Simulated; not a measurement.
# Atomic motion in the optical modes of Mg₂Ge

Mg₂Ge (space group Fm3̄m, No. 225). Drawn are two of the zone-centre modes. The arrows give direction and relative size of each atom's displacement. Modes computed with PBEsol by linear response, at the computed lattice constants.

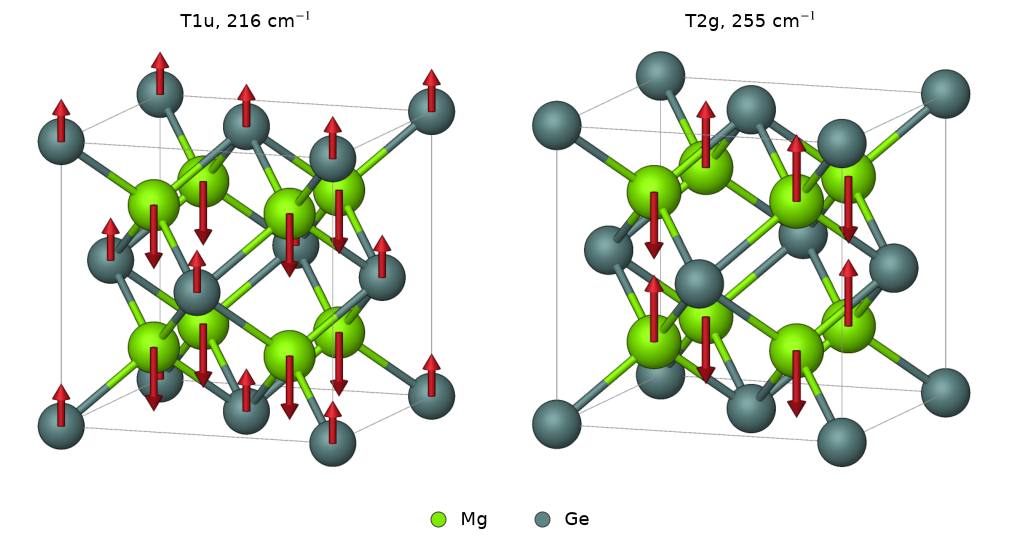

- The T1u mode at 216 cm⁻¹ is threefold, so the motion can also point elsewhere; in it Mg has 60 % of the kinetic energy.
- The T2g mode at 255 cm⁻¹ is threefold, so the motion can also point elsewhere; in it only Mg atoms move.

The run (DFPT phonons, PBEsol, Mg2Ge, 3 atoms, k-mesh 12×12×12, cutoff 420 eV) took 9.7 s on 4 threads of AMD EPYC 9R14 (Zen 4), shared host.
